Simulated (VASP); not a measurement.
# Bands of Bi₂Te₃ along high-symmetry lines

A slab with the composition Bi₂Te₃, 7.5 Å thick, with a = 4.386 Å in the plane. These bands were computed with r²SCAN in VASP (a plane-wave cutoff of 300 eV and 6 × 6 × 1 k-points). Dots are the computed points. Zero is the top of the valence band.

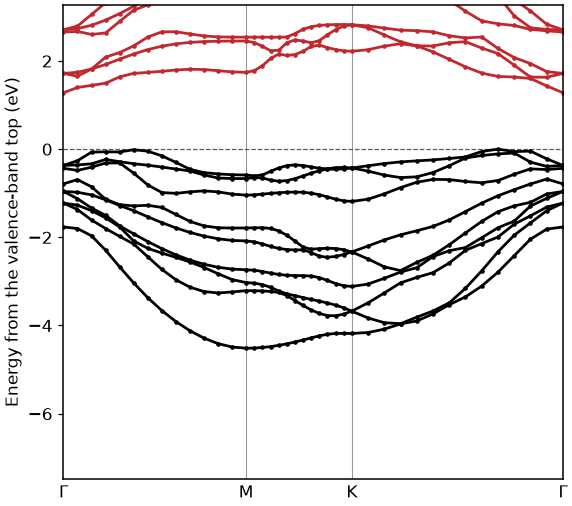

On the lines shown, the highest filled state is between Γ and K (about 31 % of the way from Γ), the lowest empty one at Γ. That makes an indirect gap of 1.28 eV. Vertical transitions start at 1.51 eV, between Γ and M (about 15 % of the way from Γ). Another maximum, between Γ and M (about 38 % of the way from Γ), lies only 13 meV lower. The uppermost set of filled bands, nine in number, spans 4.5 eV on these lines. Spin–orbit coupling is left out.

| point | highest filled (eV) | lowest empty (eV) | difference (eV) |
| --- | --- | --- | --- |
| Γ | −0.37 | 1.28 | 1.65 |
| M | −0.59 | 1.74 | 2.33 |
| K | −0.43 | 2.22 | 2.65 |

The run (VASP, SCF, bands and DOS, r2SCAN, Bi2Te3, 5 atoms, k-mesh 6×6×1, cutoff 300 eV) took 98 s on 2 MPI ranks of Intel Xeon Platinum 8488C (Sapphire Rapids), shared host.
